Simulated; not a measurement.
**NaI: a strain scan**

The task, for NaI: strain the cell along the Voigt pattern (1, 0, 0, 0, 0, 0).

Program: an electronic-structure code. Level of theory: DFT LDA, scalar-relativistic, plane waves, PAW. These are calculated values, not measurements.

1 further run of the same task is left out (it didn't finish).

**1. The starting structure**

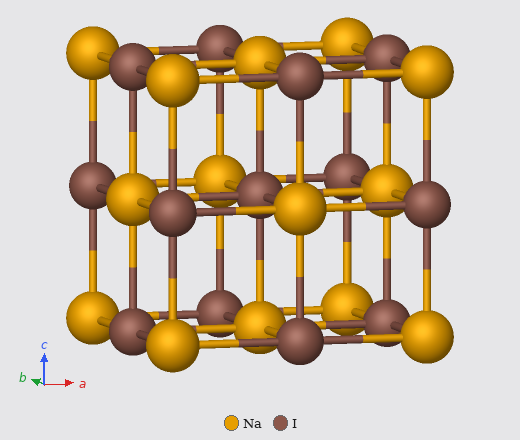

The starting structure, seen slightly off an axis (sodium amber, iodine brown). Atoms on the faces are drawn again on the opposite ones. The cell drawn here is the conventional one.

Structure file:

```cif
data_structure
_symmetry_space_group_name_H-M 'Fm-3m'
_symmetry_Int_Tables_number 225
_cell_length_a 6.4728
_cell_length_b 6.4728
_cell_length_c 6.4728
_cell_angle_alpha 90.000
_cell_angle_beta 90.000
_cell_angle_gamma 90.000
_cell_volume 271.19
loop_
_atom_site_label
_atom_site_type_symbol
_atom_site_symmetry_multiplicity
_atom_site_Wyckoff_symbol
_atom_site_fract_x
_atom_site_fract_y
_atom_site_fract_z
_atom_site_occupancy
Na1 Na 4 a 0.00000 0.00000 0.00000 1
I1 I 4 b 0.50000 0.00000 0.00000 1
```

Source of the structure: the Crystallography Open Database.

**2. Probe: one point at the start**

Input file input.yaml:

```yaml
crystal:
  lattice:
    - [0.0, 3.2364, 3.2364]
    - [3.2364, 0.0, 3.2364]
    - [3.2364, 3.2364, 0.0]
  atoms:
    - { symbol: Na, position: [0.0, 0.0, 0.0] }
    - { symbol: I, position: [0.5, 0.5, 0.5] }
basis:
  ecutwfc: 420
kpoints:
  mp_grid: { grid: [6, 6, 6] }
hamiltonian:
  xc: lda
scf:
  occupations: { method: gaussian, width: 0.1 }
output:
  forces: true
  stress: true
  eigenvalues: true
```

Launch:

```sh
$ dft run input.yaml --threads 1 --pin off --max-ram 1228MiB --backend cpu --events-out ev --progress --plain --runs-dir out
```

Output (excerpt; [...] marks lines left out):

```text
Warning: RAYON_NUM_THREADS=1 ignored (pool sized by the plan → 1); use --threads N
[...]
Pseudopotentials: kind: paw
Pseudopotential: Na, paw, valence charge 9, recommended cutoff 420 eV (normal), Na.paw
Pseudopotential: I, paw, valence charge 17, recommended cutoff 420 eV (normal), I.paw
Functional definition: SPW92
[...]
Crystal: 2 atoms, lattice volume = 67.798 Å³
Basis set: ecut = 420 eV, 1363 PW (Γ)
Bands: 17, of which v1, the nominal top of the filled ones, is band 13 counted from 1 (12 counted from 0)
Symmetry: 48 space group operations
Space group: Fm-3m (ITA 225), of the structure as read, at distance tolerance 4.1e-5 Å
k-points: 16 of 216
[...]
SCF iter   1: F=—  HF=-8824.979556 eV  |F-HF|=—  |Δ(HF+E_count)|=         —  Δρ=5.26e-3  dr2=7.51e-3  ethr=1.77e-3  ⟨swp⟩=5.8  Hψ=1459  notcnv=0
[...]
SCF iter   6: F=-8824.974394 eV  HF=-8824.974394 eV  |F-HF|=5.44e-9  |Δ(HF+E_count)|=   1.01e-8  Δρ=3.06e-6  dr2=6.90e-9  ethr=3.85e-10  ⟨swp⟩=5.8  Hψ=1163  notcnv=0
[...]
SCF converged after 6 iterations
Free energy (F): -8824.974394 eV
[...]
E sigma→0 (E₀):  -8824.974394 eV
Fermi energy:    4.442581 eV
[...]
--- Forces (eV/Å), atoms counted from 1 ---
  atom   1  Na    -0.00000000     0.00000000    -0.00000000
  atom   2  I      0.00000000    -0.00000000     0.00000000
[...]
--- Stress (GPa, compression-positive) ---
       -1.637343       0.000000       0.000000
        0.000000      -1.637343      -0.000000
       -0.000000       0.000000      -1.637343
  P = ⅓ Tr σ = -1.6373 GPa (-16.373 kbar)
--- Band table (eV; the first three rows and the last of 16) ---
  k-point 0: bands = ["-47.1306", "-40.2539", "-40.2539", "-40.2503", "-40.2503", "-40.2503", "-19.6319", "-19.6319", "-19.6319", "-8.3504", "2.7745", "2.7745", "2.7745", "6.1074", "10.6109", "10.6109", "10.6109"]
[...]
```

It took 1.4 s on 1 thread of an Arm CPU, shared host; peak memory 0.28 GiB.

The cell is taken as given, not relaxed at this level.

**3. The undisturbed cell**

input.yaml: that of step 2 with these lines changed.

```diff
@@ -15,3 +15,3 @@
 scf:
-  occupations: { method: gaussian, width: 0.1 }
+  occupations: { method: gaussian, width: 0.05 }
 output:
@@ -20 +20,5 @@
   eigenvalues: true
+  write_density: true
+  write_potential: true
+  elf: true
+  volumetric_format: npy
```

Launch:

```sh
$ dft run input.yaml --threads 1 --pin off --max-ram 1228MiB --backend cpu --events-out ev --progress --plain --runs-dir out
```

Output (excerpt; [...] marks lines left out):

```text
Warning: RAYON_NUM_THREADS=1 ignored (pool sized by the plan → 1); use --threads N
[...]
[... 4 set-up lines as earlier in the session ...]
[...]
Crystal: 2 atoms, lattice volume = 67.798 Å³
Basis set: ecut = 420 eV, 1363 PW (Γ)
Bands: 17, of which v1, the nominal top of the filled ones, is band 13 counted from 1 (12 counted from 0)
[... 2 set-up lines as earlier in the session ...]
k-points: 16 of 216
[...]
SCF iter   1: F=—  HF=-8824.979563 eV  |F-HF|=—  |Δ(HF+E_count)|=         —  Δρ=5.26e-3  dr2=7.50e-3  ethr=1.77e-3  ⟨swp⟩=6.0  Hψ=1484  notcnv=0
[...]
SCF iter   6: F=-8824.974394 eV  HF=-8824.974394 eV  |F-HF|=5.32e-9  |Δ(HF+E_count)|=   9.82e-9  Δρ=3.06e-6  dr2=6.77e-9  ethr=3.85e-10  ⟨swp⟩=9.8  Hψ=1889  notcnv=0
[...]
SCF converged after 6 iterations
Free energy (F): -8824.974394 eV
[...]
E sigma→0 (E₀):  -8824.974394 eV
Fermi energy:    4.441347 eV
[...]
--- Forces (eV/Å), atoms counted from 1 ---
  atom   1  Na    -0.00000000    -0.00000000    -0.00000000
  atom   2  I      0.00000000    -0.00000000     0.00000000
[...]
--- Stress (GPa, compression-positive) ---
       -1.637345       0.000000       0.000000
        0.000000      -1.637345      -0.000000
       -0.000000      -0.000000      -1.637345
  P = ⅓ Tr σ = -1.6373 GPa (-16.373 kbar)
--- Band table (eV; the first three rows and the last of 16) ---
  k-point 0: bands = ["-47.1306", "-40.2539", "-40.2539", "-40.2503", "-40.2503", "-40.2503", "-19.6319", "-19.6319", "-19.6319", "-8.3504", "2.7745", "2.7745", "2.7745", "6.1074", "10.6109", "10.6109", "10.6109"]
[...]
```

Wall time 1.8 s (1 thread of an Arm CPU, shared host); peak memory 0.29 GiB.

The maps below are laid out on this run's own conventional cell (a, b, c = 6.473, 6.473, 6.473 Å).

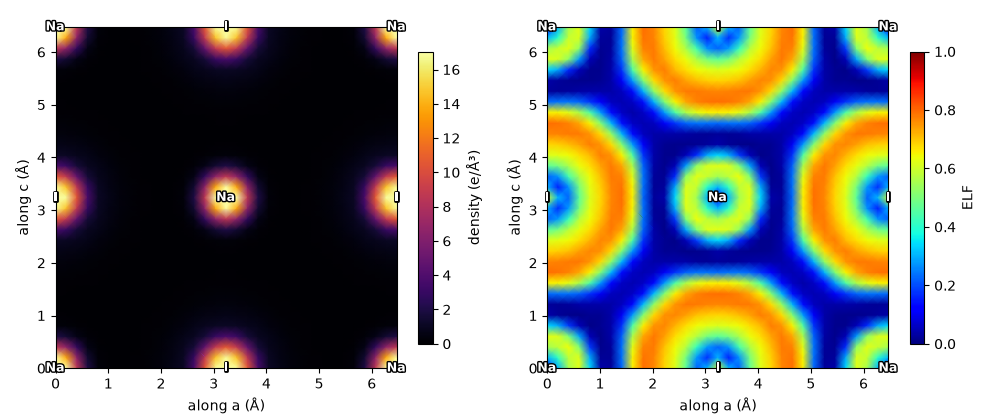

Density (left) and ELF (right) in a lattice plane of the grid's cell (edges 6.47 and 6.47 Å, at 0.000 of the third edge), which holds Na and I. Only atoms in the plane are labelled; the density scale stops at 17.05 e/Å³. Both are smooth fields of the valence electrons: close to the nuclei they are not physical.

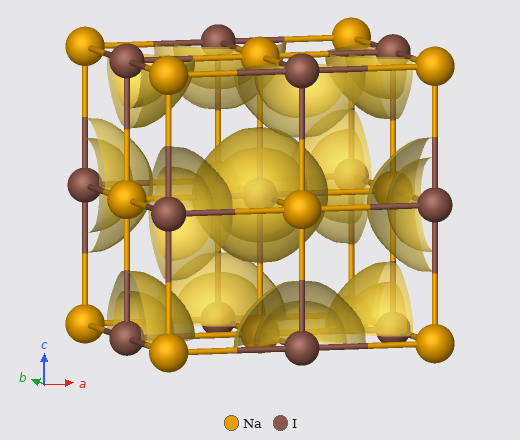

Surface of ELF = 0.72, drawn in one cell.

Outside the cores ELF peaks at 0.79 on the I–Na line, 1.4 Å from I; 0.78 beside I, off the lines to its neighbours, 1.3 Å from I.

Reference values: F = -8824.9744 eV; pressure -1.64 GPa; largest force 0.000 eV/Å; gap on the mesh 3.33 eV.

**4. Setting up a strain scan**

The cell is strained by ε times the Voigt pattern (1, 0, 0, 0, 0, 0) (xx, yy, zz, yz, xz, xy; engineering shear), with fractional coordinates fixed (clamped ions). The stress on the pattern is the sum of the stress components weighted by it, tension positive.

**5. At ε = -0.1500**

input.yaml: that of step 3 with these lines changed.

```diff
@@ -3,4 +3,4 @@
     - [0.0, 3.2364, 3.2364]
-    - [3.2364, 0.0, 3.2364]
-    - [3.2364, 3.2364, 0.0]
+    - [2.75094, 0.0, 3.2364]
+    - [2.75094, 3.2364, 0.0]
   atoms:
@@ -20,5 +20 @@
   eigenvalues: true
-  write_density: true
-  write_potential: true
-  elf: true
-  volumetric_format: npy
```

Launch:

```sh
$ dft run input.yaml --threads 1 --pin off --max-ram 1228MiB --backend cpu --events-out ev --progress --plain --runs-dir out
```

Output (excerpt; [...] marks lines left out):

```text
Warning: RAYON_NUM_THREADS=1 ignored (pool sized by the plan → 1); use --threads N
[...]
[... 4 set-up lines as earlier in the session ...]
[...]
Crystal: 2 atoms, lattice volume = 57.628 Å³
Basis set: ecut = 420 eV, 1097 PW (Γ)
Bands: 17, of which v1, the nominal top of the filled ones, is band 13 counted from 1 (12 counted from 0)
Symmetry: 16 space group operations
Space group: I4/mmm (ITA 139), of the structure as read, at distance tolerance 3.9e-5 Å
k-points: 30 of 216
[...]
SCF iter   1: F=—  HF=-8824.812254 eV  |F-HF|=—  |Δ(HF+E_count)|=         —  Δρ=6.11e-3  dr2=8.39e-3  ethr=1.77e-3  ⟨swp⟩=6.0  Hψ=2808  notcnv=0
[...]
SCF iter   6: F=-8824.806039 eV  HF=-8824.806039 eV  |F-HF|=1.44e-10  |Δ(HF+E_count)|=   1.70e-8  Δρ=1.22e-6  dr2=5.72e-10  ethr=2.45e-10  ⟨swp⟩=4.0  Hψ=2435  notcnv=0
[...]
SCF converged after 6 iterations
Free energy (F): -8824.806039 eV
[...]
E sigma→0 (E₀):  -8824.806039 eV
Fermi energy:    6.359235 eV
[...]
--- Forces (eV/Å), atoms counted from 1 ---
  atom   1  Na     0.00000000    -0.00000000    -0.00000000
  atom   2  I      0.00000000     0.00000000     0.00000000
[...]
--- Stress (GPa, compression-positive) ---
       10.588903       0.000000       0.000000
        0.000000      -0.235781       0.000000
        0.000000       0.000000      -0.235781
  P = ⅓ Tr σ = 3.3724 GPa (33.724 kbar)
--- Band table (eV; the first three rows and the last of 30) ---
  k-point 0: bands = ["-45.3825", "-38.8266", "-38.8133", "-38.8133", "-38.8080", "-38.8041", "-17.9278", "-17.8877", "-17.8877", "-7.2326", "4.2290", "4.4806", "4.4806", "8.2374", "11.9953", "11.9953", "13.1291"]
[...]
```

Run time: 1.8 s. Hardware: 1 thread of an Arm CPU, shared host; peak memory 0.3 GiB.

**6. Point ε = 0.1125**

input.yaml: that of step 5 with these lines changed.

```diff
@@ -3,4 +3,4 @@
     - [0.0, 3.2364, 3.2364]
-    - [2.75094, 0.0, 3.2364]
-    - [2.75094, 3.2364, 0.0]
+    - [3.600495, 0.0, 3.2364]
+    - [3.600495, 3.2364, 0.0]
   atoms:
```

Launch:

```sh
$ dft run input.yaml --threads 1 --pin off --max-ram 1228MiB --backend cpu --events-out ev --progress --plain --runs-dir out
```

Output (excerpt; [...] marks lines left out):

```text
[...]
SCF converged after 6 iterations
Free energy (F): -8824.859308 eV
[...]
E sigma→0 (E₀):  -8824.859308 eV
Fermi energy:    3.439107 eV
[...]
--- Forces (eV/Å), atoms counted from 1 ---
  atom   1  Na     0.00000000     0.00000000     0.00000000
  atom   2  I      0.00000000     0.00000000     0.00000000
[...]
--- Stress (GPa, compression-positive) ---
       -2.734990       0.000000       0.000000
        0.000000      -2.121770       0.000000
        0.000000      -0.000000      -2.121770
  P = ⅓ Tr σ = -2.3262 GPa (-23.262 kbar)
--- Band table (eV; the first three rows and the last of 30) ---
  k-point 0: bands = ["-48.1687", "-41.0684", "-41.0647", "-41.0556", "-41.0556", "-41.0548", "-20.6712", "-20.6628", "-20.6628", "-9.0380", "1.8172", "1.8172", "1.9073", "4.9709", "9.2747", "9.9319", "9.9319"]
[...]
```

Run time: 2.4 s. Hardware: 1 thread of an Arm CPU, shared host; peak memory 0.31 GiB.

**7. Point ε = -0.0750**

input.yaml: that of step 6 with these lines changed.

```diff
@@ -3,4 +3,4 @@
     - [0.0, 3.2364, 3.2364]
-    - [3.600495, 0.0, 3.2364]
-    - [3.600495, 3.2364, 0.0]
+    - [2.99367, 0.0, 3.2364]
+    - [2.99367, 3.2364, 0.0]
   atoms:
```

Launch:

```sh
$ dft run input.yaml --threads 1 --pin off --max-ram 1228MiB --backend cpu --events-out ev --progress --plain --runs-dir out
```

Output (excerpt; [...] marks lines left out):

```text
Warning: RAYON_NUM_THREADS=1 ignored (pool sized by the plan → 1); use --threads N
[...]
[... 4 set-up lines as earlier in the session ...]
[...]
Crystal: 2 atoms, lattice volume = 62.713 Å³
Basis set: ecut = 420 eV, 1235 PW (Γ)
Bands: 17, of which v1, the nominal top of the filled ones, is band 13 counted from 1 (12 counted from 0)
[... 1 set-up line as earlier in the session ...]
Space group: I4/mmm (ITA 139), of the structure as read, at distance tolerance 4.0e-5 Å
k-points: 30 of 216
[...]
SCF iter   1: F=—  HF=-8824.987022 eV  |F-HF|=—  |Δ(HF+E_count)|=         —  Δρ=5.58e-3  dr2=7.61e-3  ethr=1.77e-3  ⟨swp⟩=6.0  Hψ=2749  notcnv=0
[...]
SCF iter   6: F=-8824.981500 eV  HF=-8824.981500 eV  |F-HF|=6.35e-9  |Δ(HF+E_count)|=   1.65e-8  Δρ=3.04e-6  dr2=7.77e-9  ethr=2.99e-10  ⟨swp⟩=4.0  Hψ=2439  notcnv=0
[...]
SCF converged after 6 iterations
Free energy (F): -8824.981500 eV
[...]
E sigma→0 (E₀):  -8824.981500 eV
Fermi energy:    5.316572 eV
[...]
--- Forces (eV/Å), atoms counted from 1 ---
  atom   1  Na     0.00000000     0.00000000     0.00000000
  atom   2  I      0.00000000     0.00000000    -0.00000000
[...]
--- Stress (GPa, compression-positive) ---
        1.768575       0.000000       0.000000
        0.000000      -1.072466      -0.000000
        0.000000      -0.000000      -1.072466
  P = ⅓ Tr σ = -0.1255 GPa (-1.255 kbar)
--- Band table (eV; the first three rows and the last of 30) ---
  k-point 0: bands = ["-46.3089", "-39.6028", "-39.5954", "-39.5954", "-39.5942", "-39.5905", "-18.8202", "-18.8144", "-18.8144", "-7.8263", "3.4351", "3.5551", "3.5551", "7.0776", "11.2143", "11.2143", "11.7398"]
[...]
```

Run time: 2.1 s. Hardware: 1 thread of an Arm CPU, shared host; peak memory 0.3 GiB.

**8. ε = 0.0375**

input.yaml: that of step 7 with these lines changed.

```diff
@@ -3,4 +3,4 @@
     - [0.0, 3.2364, 3.2364]
-    - [2.99367, 0.0, 3.2364]
-    - [2.99367, 3.2364, 0.0]
+    - [3.357765, 0.0, 3.2364]
+    - [3.357765, 3.2364, 0.0]
   atoms:
@@ -20 +20,5 @@
   eigenvalues: true
+  write_density: true
+  write_potential: true
+  elf: true
+  volumetric_format: npy
```

Launch:

```sh
$ dft run input.yaml --threads 1 --pin off --max-ram 1228MiB --backend cpu --events-out ev --progress --plain --runs-dir out
```

Output (excerpt; [...] marks lines left out):

```text
[...]
SCF converged after 6 iterations
Free energy (F): -8824.942274 eV
[...]
E sigma→0 (E₀):  -8824.942274 eV
Fermi energy:    4.081093 eV
[...]
--- Forces (eV/Å), atoms counted from 1 ---
  atom   1  Na     0.00000000    -0.00000000    -0.00000000
  atom   2  I      0.00000000     0.00000000     0.00000000
[...]
--- Stress (GPa, compression-positive) ---
       -2.333355       0.000000       0.000000
        0.000000      -1.839628       0.000000
        0.000000       0.000000      -1.839628
  P = ⅓ Tr σ = -2.0042 GPa (-20.042 kbar)
--- Band table (eV; the first three rows and the last of 30) ---
  k-point 0: bands = ["-47.5015", "-40.5460", "-40.5424", "-40.5415", "-40.5395", "-40.5395", "-20.0020", "-20.0004", "-20.0004", "-8.5915", "2.4298", "2.4298", "2.4728", "5.6894", "10.1238", "10.3591", "10.3591"]
[...]
```

It took 3.2 s on 1 thread of an Arm CPU, shared host; peak memory 0.3 GiB.

Axes a, b and c in the maps are those of this run's conventional cell (a, b, c = 4.577, 4.577, 6.716 Å).

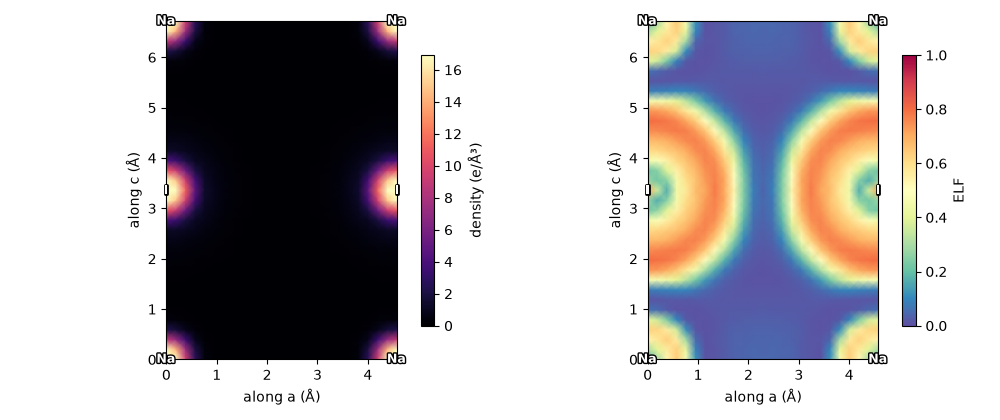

Density (left) and ELF (right) in a lattice plane of the grid's cell (edges 4.58 and 6.72 Å, at 0.000 of the third edge), which holds Na and I. Only atoms in the plane are labelled; the density scale stops at 16.92 e/Å³. Both are smooth fields of the valence electrons: close to the nuclei they are not physical.

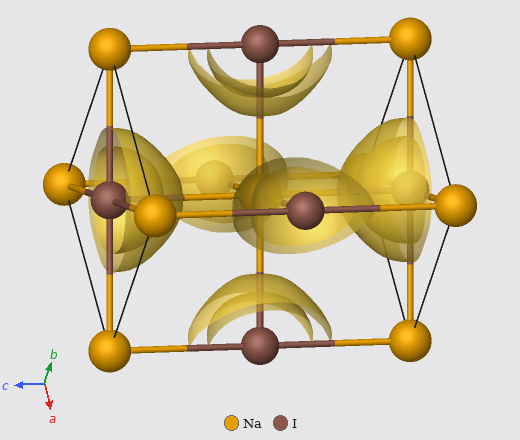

Surface of ELF = 0.74, drawn in one cell.

Outside the cores ELF peaks at 0.80 beside I, off the lines to its neighbours, 1.4 Å from I; 0.80 on the I–Na line, 1.3 Å from I.

**9. Changing settings: xc revpbe, preconditioner kerker_dos**

input.yaml: that of step 8 with these lines changed.

```diff
@@ -13,12 +13,9 @@
 hamiltonian:
-  xc: lda
+  xc: revpbe
 scf:
   occupations: { method: gaussian, width: 0.05 }
+  mixing: { preconditioner: kerker_dos }
 output:
   forces: true
+  eigenvalues: true
   stress: true
-  eigenvalues: true
-  write_density: true
-  write_potential: true
-  elf: true
-  volumetric_format: npy
```

Launch:

```sh
$ dft run input.yaml --threads 1 --pin off --max-ram 1228MiB --backend cpu --events-out ev --progress --plain --runs-dir out
```

Output (excerpt; [...] marks lines left out):

```text
Warning: RAYON_NUM_THREADS=1 ignored (pool sized by the plan → 1); use --threads N
[...]
[... 3 set-up lines as earlier in the session ...]
Functional definition: revPBE
[...]
Crystal: 2 atoms, lattice volume = 70.340 Å³
Basis set: ecut = 420 eV, 1387 PW (Γ), exchange–correlation on 64×64×64 points (8 copies of the dense FFT grid, shifted against one another)
Bands: 17, of which v1, the nominal top of the filled ones, is band 13 counted from 1 (12 counted from 0)
[... 1 set-up line as earlier in the session ...]
Space group: I4/mmm (ITA 139), of the structure as read, at distance tolerance 4.1e-5 Å
k-points: 30 of 216
[...]
SCF iter   1: F=—  HF=-9010.361559 eV  |F-HF|=—  |Δ(HF+E_count)|=         —  Δρ=2.27e-3  dr2=5.52e-3  ethr=1.77e-3  ⟨swp⟩=6.1  Hψ=2749  notcnv=0
[...]
SCF iter   6: F=-9010.361154 eV  HF=-9010.361154 eV  |F-HF|=1.72e-8  |Δ(HF+E_count)|=   5.69e-8  Δρ=4.43e-6  dr2=2.87e-8  ethr=3.85e-10  ⟨swp⟩=7.0  Hψ=2309  notcnv=0
[...]
SCF converged after 6 iterations
Free energy (F): -9010.361154 eV
[...]
E sigma→0 (E₀):  -9010.361154 eV
Fermi energy:    4.691366 eV
[...]
--- Forces (eV/Å), atoms counted from 1 ---
  atom   1  Na     0.00000000    -0.00000000     0.00000000
  atom   2  I      0.00000000    -0.00000000     0.00000000
[...]
--- Stress (GPa, compression-positive) ---
        0.354927       0.000000       0.000000
        0.000000       1.137080      -0.000000
        0.000000      -0.000000       1.137080
  P = ⅓ Tr σ = 0.8764 GPa (8.764 kbar)
--- Band table (eV; the first three rows and the last of 30) ---
  k-point 0: bands = ["-47.9028", "-40.1880", "-40.1846", "-40.1836", "-40.1817", "-40.1817", "-19.6923", "-19.6879", "-19.6879", "-8.0984", "2.7767", "2.7767", "2.8150", "6.5677", "10.6910", "10.9348", "10.9348"]
[...]
```

Wall time 2.4 s (1 thread of an Arm CPU, shared host); peak memory 0.32 GiB.

| run | ending | energy change | pressure (GPa) | gap (eV) | force (eV/Å) | cycles | time |
| --- | --- | --- | --- | --- | --- | --- | --- |
| step 8 | converged | - | -2.0 | 3.22 | 0.00 | 6 | 3.2 s |
| variant | converged | not comparable | 0.9 | 3.75 | 0.00 | 6 | 2.4 s |

Total energies don't compare across a change of functional; the pressure goes from -2.0 to 0.9 GPa and the gap on the mesh goes from 3.22 to 3.75 eV. At this fixed cell a higher pressure means that this functional prefers a larger volume than the reference.

**10. Point ε = 0.1500**

input.yaml: that of step 8 with these lines changed.

```diff
@@ -3,4 +3,4 @@
     - [0.0, 3.2364, 3.2364]
-    - [3.357765, 0.0, 3.2364]
-    - [3.357765, 3.2364, 0.0]
+    - [3.72186, 0.0, 3.2364]
+    - [3.72186, 3.2364, 0.0]
   atoms:
@@ -20,5 +20 @@
   eigenvalues: true
-  write_density: true
-  write_potential: true
-  elf: true
-  volumetric_format: npy
```

Launch:

```sh
$ dft run input.yaml --threads 1 --pin off --max-ram 1228MiB --backend cpu --events-out ev --progress --plain --runs-dir out
```

Output (excerpt; [...] marks lines left out):

```text
[...]
SCF converged after 6 iterations
Free energy (F): -8824.816306 eV
[...]
E sigma→0 (E₀):  -8824.816306 eV
Fermi energy:    3.151556 eV
[...]
--- Forces (eV/Å), atoms counted from 1 ---
  atom   1  Na     0.00000000     0.00000000     0.00000000
  atom   2  I      0.00000000    -0.00000000    -0.00000000
[...]
--- Stress (GPa, compression-positive) ---
       -2.666248       0.000000       0.000000
        0.000000      -2.213786      -0.000000
        0.000000      -0.000000      -2.213786
  P = ⅓ Tr σ = -2.3646 GPa (-23.646 kbar)
--- Band table (eV; the first three rows and the last of 30) ---
  k-point 0: bands = ["-48.4676", "-41.3036", "-41.3000", "-41.2877", "-41.2877", "-41.2856", "-20.9720", "-20.9596", "-20.9596", "-9.2455", "1.5442", "1.5442", "1.6402", "4.6629", "8.9033", "9.7492", "9.7492"]
[...]
```

Wall time 2.5 s (1 thread of an Arm CPU, shared host); peak memory 0.32 GiB.

(Continued in part 2 of 2.)

Hardware for the timed runs behind this: one thread of AMD EPYC 7R43 (Zen 3), where recorded. Some machines were shared, and the program was a development build.
